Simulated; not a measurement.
# What other settings do to the phonons of CsI (Pm-3m), part 2 of 3

Which inputs matter for the phonons of CsI (Pm-3m), and which break the run?

DFT PBEsol, scalar-relativistic, plane waves, PAW.

So far, highest frequency on the path or at a solved wavevector (cm⁻¹): step 2 (the dispersion) 86.8.

## Step 3: Test: Methfessel-Paxton smearing 0.05 eV

The change under test: Methfessel-Paxton smearing 0.05 eV. Smearing changes how the states near the Fermi level or the gap screen a displacement. Against the base run the input also has no Raman tensors.

input.yaml reads:

```yaml
crystal:
  lattice:
    - [4.5070982823, 0.0, 0.0]
    - [0.0, 4.5070982823, 0.0]
    - [0.0, 0.0, 4.5070982823]
  atoms:
    - { symbol: Cs, position: [0.0, 0.0, 0.0] }
    - { symbol: I, position: [0.5, 0.5, 0.5] }
kpoints:
  mp_grid: { grid: [6, 6, 6] }
hamiltonian:
  xc: pbesol
scf:
  occupations: { method: methfessel_paxton, width: 0.05 }
output:
  eigenvalues: true
phonons:
  method: dfpt
  dielectric: true
  rigid_motions: translations
  qmesh: [2, 2, 2]
  temperatures: { t_max: 1000, t_step: 50 }
  qpath:
    path:
      - [[0.0, 0.0, 0.0], [0.0, 0.5, 0.0], [0.5, 0.5, 0.0], [0.0, 0.0, 0.0], [0.5, 0.5, 0.5], [0.0, 0.5, 0.0]]
      - [[0.5, 0.5, 0.5], [0.5, 0.5, 0.0]]
    npoints: 10
```

The run is started by

```sh
$ dft run input.yaml --threads 4 --pin off --max-ram 7168MiB --backend cpu --events-out ev --progress --plain --runs-dir out
```

Numbers of over 12 decimals in the logs are rounded to 6 here.

The log of the run:

```text
[...]
Crystal: 2 atoms, lattice volume = 91.557 Å³
Basis set: ecut = 420 eV, 1791 PW (Γ), exchange–correlation on 64×64×64 points (8 copies of the dense FFT grid, shifted against one another)
Bands: 17, of which v1, the nominal top of the filled ones, is band 13 counted from 1 (12 counted from 0)
Symmetry: 48 space group operations
k-points: 40 of 216 (irreducible under 8 space group operations, time reversal used)
[...]
SCF iter   1: F=—  HF=-13021.172224 eV  |F-HF|=—  |Δ(HF+E_count)|=         —  Δρ=1.66e-3  dr2=3.13e-3  ethr=1.77e-3  ⟨swp⟩=8.3  Hψ=3950  notcnv=0
[...]
SCF iter   7: F=-13021.172855 eV  HF=-13021.172855 eV  |F-HF|=3.82e-11  |Δ(HF+E_count)|=  8.28e-10  S|Δr|=    0.00e0  Δρ=1.23e-7  dr2=1.37e-11  ethr=1.00e-12  ⟨swp⟩=9.4  Hψ=4207  notcnv=0
SCF 1 converged in 7 iterations: F = -13021.172855 eV  dr2 = 1.37e-11
[...]
Bands: 14, of which v1, the nominal top of the filled ones, is band 13 counted from 1 (12 counted from 0)
k-points: 10 of 216
[...]
Eigensolver: Dense (10 Hₖ)
SCF iter   1: F=—  HF=-13021.171151 eV  |F-HF|=—  |Δ(HF+E_count)|=         —  Δρ=5.36e-5  dr2=5.41e-7  ethr=1.00e-1
[...]
SCF iter   3: F=-13021.171153 eV  HF=-13021.171153 eV  |F-HF|=1.25e-8  |Δ(HF+E_count)|=   3.63e-7  S|Δr|=    0.00e0  Δρ=4.86e-6  dr2=8.44e-9  ethr=5.23e-10
SCF 1 converged in 3 iterations: F = -13021.171153 eV  dr2 = 8.44e-9
[...]
NSCF: frozen V_eff on 20 k-points
WARN: eigensolver did not converge in 6 slots of this pass, the one above among them; of largest residual over every band (k=2): 1 band(s) unlocked (lowest unlocked band 16, counted from 0; max residual 2.82e-4 eV among the unlocked bands, 2.82e-4 eV over every band); of lowest unlocked band (k=2): band 16
[...]
SCF converged after 7 iterations
Stability not checked: this state was not tested for a lower state beside it, because cold or Methfessel-Paxton smearing, or corrected tetrahedra, fill the levels in a way that the test cannot read (fill_not_monotonic; see scf.lower_state_search)
Free energy (F): -13021.172855 eV
[...]
Internal energy: -13021.172855 eV  (E = F + TS)
E sigma→0 (E₀):  -13021.172855 eV
Fermi energy:    6.151324 eV
Step filling:    the computed levels leave a gap of 3.8453 eV = 76.9 smearing widths at the electron count; against every level under it full and every level over it empty, smearing changes F+E_penalty+E_count by +0.00e0 meV and its σ→0 estimate by +0.00e0 meV
[...]
--- Band table (eV; the first three rows and the last of 40) ---
  k-point 0: bands = [... 9 lower, -2.7445, 4.1492, 4.1492, 4.1492, 8.0736, 8.2611, 8.2611, 12.0810]
  k-point 1: bands = [... 9 lower, -2.7254, 3.6279, 4.1045, 4.1045, 8.4325, 8.6494, 8.9515, 11.9713]
  k-point 2: bands = [... 9 lower, -2.6866, 2.8565, 4.0121, 4.0121, 8.9096, 9.8646, 10.3505, 11.6081]
  k-point 39: bands = [... 9 lower, -3.0317, 2.8016, 2.8016, 2.8016, 11.4279, 11.4279, 11.4279, 12.2418]
[...]
ASR residual: 1.933e-4 → 0.000e0 eV/Å²; symmetrization residual: 3.899e-5 eV/Å²
  ASR residual per site (eV/Å²): 4.62e-5 1.93e-4
  Γ frequencies (cm⁻¹): 0.00 0.00 0.00 58.32 58.32 58.32
  ε∞ (high-frequency dielectric tensor):
        3.497436     0.000000     0.000000
        0.000000     3.497436     0.000000
        0.000000     0.000000     3.497436
  ε⁰ (static dielectric tensor: ions relaxed, cell fixed):
        7.745828     0.000000    -0.000000
        0.000000     7.745828     0.000000
       -0.000000     0.000000     7.745828
  ε⁰ − ε∞ (ionic part):
        4.248392    -0.000000    -0.000000
       -0.000000     4.248392     0.000000
       -0.000000     0.000000     4.248392
[...]
Born effective charges Z* (e; rows j = field, columns β = displacement):
    site 0:
         1.32113   -0.00000    0.00000
        -0.00000    1.32113    0.00000
         0.00000    0.00000    1.32113
    site 1:
        -1.32113    0.00000    0.00000
         0.00000   -1.32113   -0.00000
         0.00000   -0.00000   -1.32113
  Z* charge neutrality: 3.993e-3 e pre-enforcement
  solved inside a basis spanned on kpoints, on 6×6×6 k-points, its susceptibility summed on 10×10×10: ε∞ is read to err by 9.1e-3, Z* by 2.0e-2 e (field_mesh: kpoints solves on kpoints); Z* is corrected for what the basis lacks
  optical modes at Γ without the LO–TO term, one row a degenerate level:
      ω (cm⁻¹)  modes    IR ((D/Å)²/amu)
         58.32      3             1.8608
  optical modes at Γ + LO–TO along q̂ = [1.0000, 0.0000, 0.0000]:
      ω (cm⁻¹)  modes    IR ((D/Å)²/amu)
         58.32      2             1.2406
         86.79      1             0.6203
  optical modes at Γ + LO–TO along q̂ = [0.0000, 1.0000, 0.0000]:
      ω (cm⁻¹)  modes    IR ((D/Å)²/amu)
         58.32      2             1.2406
         86.79      1             0.6203
  optical modes at Γ + LO–TO along q̂ = [0.0000, 0.0000, 1.0000]:
      ω (cm⁻¹)  modes    IR ((D/Å)²/amu)
         58.32      2             1.2406
         86.79      1             0.6203
--- Phonons (arbitrary-q DFPT): 4 irreducible q on the 2×2×2 mesh ---
[...]
interpolated dispersion: 63 rows × 6 modes
[...]
```

Run time: 56 s. Hardware: 4 threads of Intel Xeon 6975P-C (Granite Rapids), shared host; peak memory 0.67 GiB.

This step gave:

| Item | Value |
| --- | --- |
| sum-rule residual before enforcement | 1.93e-4 eV/Å² |
| miss of the charge sum rule | 0.003993 e |
| estimated error of the dielectric tensor | 0.009125 |
| estimated error of the Born charges | 0.02044 e |
| mean high-frequency dielectric constant | 3.497 |
| largest Born charge (third of the trace) | 1.321 e |
| mean static dielectric constant | 7.746 |
| top of the zone-centre spectrum with the field | 86.79 cm⁻¹ |

Frequencies (cm⁻¹) solved at each irreducible wavevector; negative means imaginary. Frequencies by wavevector, by row:

| q in reciprocal lattice units | star | mode 1 | mode 2 | mode 3 | mode 4 | mode 5 | mode 6 |
| --- | --- | --- | --- | --- | --- | --- | --- |
| 0 0 0 | 1 | 0 | 0 | 0 | 58.3 | 58.3 | 58.3 |
| 0 0 -0.5 | 3 | 38.3 | 38.3 | 43.9 | 43.9 | 67.3 | 68.3 |
| 0 -0.5 -0.5 | 3 | 35.7 | 40.3 | 40.7 | 40.7 | 66.7 | 66.7 |
| -0.5 -0.5 -0.5 | 1 | 51.9 | 51.9 | 51.9 | 58.6 | 58.6 | 58.6 |

Without the LO-TO term. Patterns of degenerate modes are one choice out of their space. The modes at Γ (shares of kinetic energy by element, %):

| mode | frequency (cm⁻¹) | symmetry | Cs % | I % |
| --- | --- | --- | --- | --- |
| 1 | 0.0 | acoustic | 51 | 49 |
| 2 | 0.0 | acoustic | 51 | 49 |
| 3 | 0.0 | acoustic | 51 | 49 |
| 4 | 58.3 | T1u | 49 | 51 |
| 5 | 58.3 | T1u | 49 | 51 |
| 6 | 58.3 | T1u | 49 | 51 |

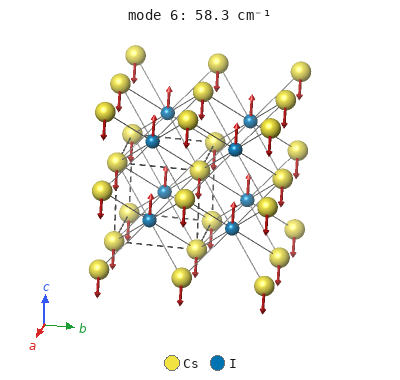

Displacement patterns of mode 6 at Γ; arrows are exaggerated. 2×2×2 cells are drawn. Some periodic images of atoms are drawn too.

With Methfessel-Paxton smearing 0.05 eV the modes on the same q mesh, paired by rank, move by less than 0.1 cm⁻¹. The gap is many times the width, so the smearing changes the occupations by next to nothing.

## Step 4: Test: first element's mass doubled

The change under test: first element's mass doubled. Force constants stay, and frequencies scale with the masses. Against the base run the input also has no Raman tensors.

Edit input.yaml of step 3 so:

```diff
@@ -13,3 +13,3 @@
 scf:
-  occupations: { method: methfessel_paxton, width: 0.05 }
+  occupations: { method: fixed }
 output:
@@ -27 +27,2 @@
     npoints: 10
+  masses: [{ species: Cs, mass: 265.811 }]
```

The log of the run:

```text
[...]
Crystal: 2 atoms, lattice volume = 91.557 Å³
Basis set: ecut = 420 eV, 1791 PW (Γ), exchange–correlation on 64×64×64 points (8 copies of the dense FFT grid, shifted against one another)
Bands: 17, of which v1, the nominal top of the filled ones, is band 13 counted from 1 (12 counted from 0)
Symmetry: 48 space group operations
k-points: 40 of 216 (irreducible under 8 space group operations, time reversal used)
[...]
SCF iter   1: F=—  HF=-13021.172272 eV  |F-HF|=—  |Δ(HF+E_count)|=         —  Δρ=1.66e-3  dr2=3.14e-3  ethr=1.77e-3  ⟨swp⟩=6.0  Hψ=3215  notcnv=0  defer=69
[...]
SCF iter   7: F=-13021.172855 eV  HF=-13021.172855 eV  |F-HF|=2.55e-11  |Δ(HF+E_count)|=   1.32e-9  Δρ=1.92e-7  dr2=4.18e-11  ethr=1.00e-12  ⟨swp⟩=9.8  Hψ=5220  notcnv=0
SCF 1 converged in 7 iterations: F = -13021.172855 eV  dr2 = 4.18e-11
[...]
Bands: 14, of which v1, the nominal top of the filled ones, is band 13 counted from 1 (12 counted from 0)
k-points: 10 of 216
[...]
Eigensolver: Dense (10 Hₖ)
SCF iter   1: F=—  HF=-13021.171151 eV  |F-HF|=—  |Δ(HF+E_count)|=         —  Δρ=5.37e-5  dr2=5.45e-7  ethr=1.00e-1
[...]
SCF iter   3: F=-13021.171153 eV  HF=-13021.171153 eV  |F-HF|=1.27e-8  |Δ(HF+E_count)|=   3.63e-7  Δρ=4.89e-6  dr2=8.59e-9  ethr=5.25e-10
SCF 1 converged in 3 iterations: F = -13021.171153 eV  dr2 = 8.59e-9
[...]
SCF converged after 7 iterations
Free energy (F): -13021.172855 eV
[...]
Internal energy: -13021.172855 eV  (E = F + TS)
E sigma→0 (E₀):  -13021.172855 eV
Fermi energy:    4.228317 eV
[...]
--- Band table (eV; the first three rows and the last of 40) ---
  k-point 0: bands = [... 9 lower, -2.7445, 4.1492, 4.1492, 4.1492, 8.0736, 8.2611, 8.2611, 12.0810]
  k-point 1: bands = [... 9 lower, -2.7254, 3.6279, 4.1045, 4.1045, 8.4325, 8.6494, 8.9515, 11.9713]
  k-point 2: bands = [... 9 lower, -2.6866, 2.8565, 4.0121, 4.0121, 8.9096, 9.8646, 10.3505, 11.6081]
  k-point 39: bands = [... 9 lower, -3.0317, 2.8016, 2.8016, 2.8016, 11.4279, 11.4279, 11.4279, 12.2418]
[...]
ASR residual: 5.420e-5 → 0.000e0 eV/Å²; symmetrization residual: 4.463e-5 eV/Å²
  ASR residual per site (eV/Å²): 1.94e-5 5.42e-5
  Γ frequencies (cm⁻¹): 0.00 0.00 0.00 50.70 50.70 50.70
  ε∞ (high-frequency dielectric tensor):
        3.497436     0.000000     0.000000
        0.000000     3.497436     0.000000
        0.000000     0.000000     3.497436
  ε⁰ (static dielectric tensor: ions relaxed, cell fixed):
        7.745868    -0.000000     0.000000
       -0.000000     7.745868     0.000000
        0.000000     0.000000     7.745868
  ε⁰ − ε∞ (ionic part):
        4.248431    -0.000000     0.000000
       -0.000000     4.248431     0.000000
        0.000000     0.000000     4.248431
[...]
Born effective charges Z* (e; rows j = field, columns β = displacement):
    site 0:
         1.32113    0.00000    0.00000
        -0.00000    1.32113    0.00000
        -0.00000    0.00000    1.32113
    site 1:
        -1.32113   -0.00000   -0.00000
         0.00000   -1.32113   -0.00000
         0.00000    0.00000   -1.32113
  Z* charge neutrality: 3.993e-3 e pre-enforcement
[...]
optical modes at Γ without the LO–TO term, one row a degenerate level:
      ω (cm⁻¹)  modes    IR ((D/Å)²/amu)
         50.70      3             1.4064
  optical modes at Γ + LO–TO along q̂ = [1.0000, 0.0000, 0.0000]:
      ω (cm⁻¹)  modes    IR ((D/Å)²/amu)
         50.70      2             0.9376
         75.45      1             0.4688
  optical modes at Γ + LO–TO along q̂ = [0.0000, 1.0000, 0.0000]:
      ω (cm⁻¹)  modes    IR ((D/Å)²/amu)
         50.70      2             0.9376
         75.45      1             0.4688
  optical modes at Γ + LO–TO along q̂ = [0.0000, 0.0000, 1.0000]:
      ω (cm⁻¹)  modes    IR ((D/Å)²/amu)
         50.70      2             0.9376
         75.45      1             0.4688
--- Phonons (arbitrary-q DFPT): 4 irreducible q on the 2×2×2 mesh ---
[...]
interpolated dispersion: 63 rows × 6 modes
[...]
```

Wall time 55 s (4 threads); peak memory 0.68 GiB; 2.2 min of CPU time.

This step gave:

```yaml
sum_rule_residual_before_enforcement: 5.42e-5 eV/Å²
highest_frequency_on_the_path_or_at_a_solved_wavevector: 75.5 cm⁻¹
mean_frequency: 42.5 cm⁻¹
debye_temperature_second_moment: 83 K
logarithmic_mean_frequency: 39.8 cm⁻¹
highest_optical_mode_at_the_zone_centre_no_lo_to_term: 50.7 cm⁻¹
lowest_optical_zone_centre_mode: 50.7 cm⁻¹
top_of_the_zone_centre_spectrum_with_the_field: 75.45 cm⁻¹
lowest_mode_on_the_q_mesh_acoustic_modes_at_gamma_apart: 25.23 cm⁻¹
zero_point_energy_per_atom: 7.9 meV
heat_capacity_at_300_k: 24.84 J/(mol atoms K)
vibrational_entropy_at_300_k: 66.29 J/(mol atoms K)
```

Frequencies (cm⁻¹) solved at each irreducible wavevector; negative means imaginary. Frequencies by wavevector, by row:

```csv
q in reciprocal lattice units,star,mode 1,mode 2,mode 3,mode 4,mode 5,mode 6
0 0 0,1,0,0,0,50.7,50.7,50.7
0 0 -0.5,3,27.1,27.1,43.9,43.9,48.3,67.3
0 -0.5 -0.5,3,25.2,31.5,31.5,40.3,60.9,60.9
-0.5 -0.5 -0.5,1,36.7,36.7,36.7,58.6,58.6,58.6
```

With first element's mass doubled the modes on the same q mesh, paired by rank, move by up to 18.9 cm⁻¹.

[end of part 2 of 3]

[Logs are printed without paths, hosts, clocks, repeated set-up lines and the standing remarks that a program may print on its own settings, such as how far it seeks lower states.]

[Hosts, paths, dates, database ids (printed as entryN), source tags and the programs' standing remarks are cut or masked in the printed files.]
